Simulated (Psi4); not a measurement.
# M06-L/def2-TZVP run of SF2 (sulfur difluoride)

What is the vertical ionisation energy of SF2 (sulfur difluoride) at M06-L/def2-TZVP? 

The calculation is run with Psi4 1.11.

**Experimental background.**

NIST CCCBDB quotes, for the gas: dipole moment 1.05 D.

The runs below are set against these values where they give the same quantity.

### Step 1. Starting point

The species is SF2 (3 atoms), meant as a singlet with charge 0. SMILES: `FSF`. The shape is that of a PBE0-D4/def2-TZVP optimisation.

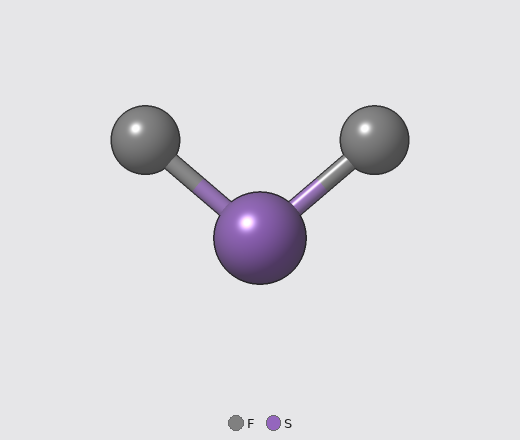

The structure, seen from a chosen angle (fluorine grey, sulfur purple).

### Step 2. A single-point energy at M06-L/def2-TZVP

f2s.py

```python
import psi4

psi4.set_memory('2200 MB')
psi4.set_num_threads(1)
psi4.core.set_output_file('run.log', False)

molecule = psi4.geometry("""
0 1
F
S 1 1.590365
F 2 1.59036 1 98.62365
symmetry c1
""")

options = {'basis': 'def2-TZVP', 'reference': 'rks', 'puream': True, 'e_convergence': 1e-09, 'd_convergence': 1e-08, 'scf_type': 'pk', 'dft_radial_points': 99, 'dft_spherical_points': 590}
psi4.set_options(options)

e_tot, wfn = psi4.energy("m06-l", return_wfn=True)
psi4.oeprop(wfn, "MAYER_INDICES", "MULLIKEN_CHARGES", "WIBERG_LOWDIN_INDICES", title="M06-L")
print(f'total energy {e_tot:.8f} hartree = {e_tot * 27.211386:.5f} eV')
for k, v in sorted(psi4.core.scalar_variables().items()):
    print(f'{k:45s} {v:18.10f}')
```

Command:

```
$ python f2s.py
```

run.log:

```text
[...]
  Running in c1 symmetry.
[...]
  Nuclear repulsion =  113.601138216877061
[...]
  Multiplicity = 1
[...]
  Nalpha       = 17
  Nbeta        = 17
[...]
    Number of basis functions: 99
[...]
   @RKS iter   1:  -597.83410023984948   -1.27815e-01   4.78858e-03 DIIS/ADIIS
[...]
   @RKS iter  11:  -597.88452861771384   -6.82121e-13   2.68052e-09 DIIS
[...]
    Orbital Energies [Eh]
    ---------------------
    Doubly Occupied:
       1A    -88.657946     2A    -24.546085     3A    -24.546083
       4A     -8.007174     5A     -5.923994     6A     -5.918412
       7A     -5.901447     8A     -1.246642     9A     -1.210061
      10A     -0.700086    11A     -0.534623    12A     -0.484011
      13A     -0.462665    14A     -0.415031    15A     -0.406155
      16A     -0.396996    17A     -0.214671
[...]
  @RKS Final Energy:  -597.88452861771384
   => Energetics <=
    Nuclear Repulsion Energy =            113.6011382168770609
    One-Electron Energy =               -1054.2303322007342103
    Two-Electron Energy =                 389.3613175029768172
    DFT Exchange-Correlation Energy =     -46.6166521368335793
    Empirical Dispersion Energy =           0.0000000000000000
    VV10 Nonlocal Energy =                  0.0000000000000000
    Total Energy =                       -597.8845286177138405
[...]
 Multipole Moments:
 ------------------------------------------------------------------------------------
     Multipole            Electronic (a.u.)      Nuclear  (a.u.)        Total (a.u.)
 ------------------------------------------------------------------------------------
 L = 1.  Multiply by 2.5417464519 to convert [e a0] to [Debye]
 Dipole X            :          0.4144901           -0.6890614           -0.2745714
 Dipole Y            :          0.3563596           -0.5924411           -0.2360816
 Dipole Z            :          0.0000000            0.0000000            0.0000000
 Magnitude           :                                                    0.3621104
[...]
  Mulliken Charges: (a.u.)
   Center  Symbol    Alpha    Beta     Spin     Total
       1     F     4.60540  4.60540  0.00000 -0.21081
       2     S     7.78919  7.78919  0.00000  0.42161
       3     F     4.60540  4.60540  0.00000 -0.21081
   Total alpha = 17.00000, Total beta = 17.00000, Total charge = -0.00000
  Mayer Bond Indices:
[...]
```

On the terminal:

```text
total energy -597.88452862 hartree = -16269.26669 eV
CURRENT ENERGY                                   -597.8845286177
CURRENT REFERENCE ENERGY                         -597.8845286177
DD SOLVATION ENERGY                                 0.0000000000
DFT FUNCTIONAL TOTAL ENERGY                      -597.8845286177
DFT TOTAL ENERGY                                 -597.8845286177
DFT VV10 ENERGY                                     0.0000000000
DFT XC ENERGY                                     -46.6166521368
GRID ELECTRONS ALPHA                               16.9999998138
GRID ELECTRONS BETA                                16.9999998138
GRID ELECTRONS TOTAL                               33.9999996276
NUCLEAR REPULSION ENERGY                          113.6011382169
ONE-ELECTRON ENERGY                             -1054.2303322007
PCM POLARIZATION ENERGY                             0.0000000000
PE ENERGY                                           0.0000000000
SCF ITERATION ENERGY                             -597.8845286177
SCF ITERATIONS                                     11.0000000000
SCF TOTAL ENERGY                                 -597.8845286177
TWO-ELECTRON ENERGY                               389.3613175030
XC GRID RADIAL POINTS                              99.0000000000
XC GRID SPHERICAL POINTS                          590.0000000000
XC GRID TOTAL POINTS                           167711.0000000000
```

Run time: 32 s. Hardware: 1 thread of Intel Xeon at 2.50GHz (Skylake/Cascade Lake), shared host; peak memory 0.88 GiB.

### Step 3. The doublet cation: energy and gradient at UM06-L/def2-TZVP

f2s.xyz

```xyz
3
F2S
F      0.440140     1.116450     0.365400
S     -0.601990     0.126530    -0.315250
F      0.161840    -1.242970    -0.050150
```

run.py

```python
import psi4

psi4.set_memory(2200000000)
psi4.set_num_threads(1)
psi4.core.set_output_file('f2s.out', False)

with open('f2s.xyz') as f:
    atoms = ''.join(f.readlines()[2:])
m = psi4.geometry('1 2\n' + atoms + 'symmetry c1')

options = {'basis': 'def2-TZVP', 'reference': 'uks', 'puream': True, 'e_convergence': 1e-09, 'd_convergence': 1e-08, 'scf_type': 'pk', 'dft_radial_points': 99, 'dft_spherical_points': 590, 'maxiter': 100}
psi4.set_options(options)

e_tot, wfn = psi4.gradient('m06-l', molecule=m, return_wfn=True)
psi4.oeprop(wfn, 'MAYER_INDICES', 'WIBERG_LOWDIN_INDICES', 'QUADRUPOLE')
print('gradient / Eh bohr^-1')
print(e_tot.np.round(6))
print(f'energy = {wfn.energy():.10f} Eh')
```

Command:

```
$ python run.py
```

f2s.out (excerpt; [...] marks lines left out):

```text
[...]
  Running in c1 symmetry.
[...]
  Nuclear repulsion =  113.601141047721853
[...]
  Multiplicity = 2
[...]
  Nalpha       = 17
  Nbeta        = 16
[...]
    Number of basis functions: 99
[...]
   @UKS iter   1:  -597.45139443325377    2.54891e-01   4.67542e-03 DIIS/ADIIS
[...]
   @UKS iter  12:  -597.52074009310593   -2.27374e-12   4.45185e-09 DIIS
[...]
   @S^2 Observed:                7.541323537E-01
[...]
  @UKS Final Energy:  -597.52074009310593
   => Energetics <=
    Nuclear Repulsion Energy =            113.6011410477218533
    One-Electron Energy =               -1042.7395312384367116
    Two-Electron Energy =                 377.8386448010508047
    DFT Exchange-Correlation Energy =     -46.2209947034418462
    Empirical Dispersion Energy =           0.0000000000000000
    VV10 Nonlocal Energy =                  0.0000000000000000
    Total Energy =                       -597.5207400931059283
[...]
  -Total Gradient:
     Atom            X                  Y                   Z
    ------   -----------------  -----------------  -----------------
       1        0.045305104949     0.031096130305    -0.000000000000
       2       -0.076236638602     0.014263449088    -0.000000000000
       3        0.030995037189    -0.045371452017     0.000000000000
[...]
 Multipole Moments:
 ------------------------------------------------------------------------------------
     Multipole            Electronic (a.u.)      Nuclear  (a.u.)        Total (a.u.)
 ------------------------------------------------------------------------------------
 L = 1.  Multiply by 2.5417464519 to convert [e a0] to [Debye]
 Dipole X            :         -0.0297287           -0.8932284           -0.9229571
 Dipole Y            :          0.0055562            0.1671378            0.1726940
 Dipole Z            :          0.0000000            0.0000000            0.0000000
 Magnitude           :                                                    0.9389745
 L = 2.  Multiply by 1.3450342976 to convert [e a0^2] to [Debye ang]
 Quadrupole XX       :        -46.8090996           34.6035604          -12.2055392
 Quadrupole XY       :        -11.1121043           11.0166701           -0.0954342
[...]
```

On the terminal:

```text
gradient / Eh bohr^-1
[[ 0.045305  0.031096 -0.      ]
 [-0.076237  0.014263 -0.      ]
 [ 0.030995 -0.045371  0.      ]]
energy = -597.5207400931 Eh
```

It took 61 s on 1 thread of Intel Xeon at 2.50GHz (Skylake/Cascade Lake), shared host; peak memory 0.88 GiB.

### Step 4. Outcome

At M06-L/def2-TZVP:

```
                                          quantity          value
                         singlet SF2: total energy  -597.88453 Eh
                        singlet SF2: dipole moment         0.92 D
                          singlet SF2: HOMO energy       -5.84 eV
                          singlet SF2: LUMO energy       -2.33 eV
                        singlet SF2: HOMO–LUMO gap        3.51 eV
                      doublet cation: total energy  -597.52074 Eh
doublet cation: HOMO energy (highest over α and β)      -15.75 eV
 doublet cation: LUMO energy (lowest over α and β)      -13.87 eV
                              doublet cation: ⟨S²⟩          0.754
          doublet cation: largest force on an atom     3.988 eV/Å
vertical ionisation energy (to the doublet cation)       9.899 eV
```

What this shows: Removing an electron at fixed nuclei costs 9.90 eV (955 kJ/mol). −ε(HOMO) before ionisation, 5.84 eV, is 4.06 eV below this ionisation energy. At M06-L/def2-TZVP: Experiment gives 1.05 D for the dipole moment (NIST CCCBDB), so the computed value is 0.13 D (12 %) too low.
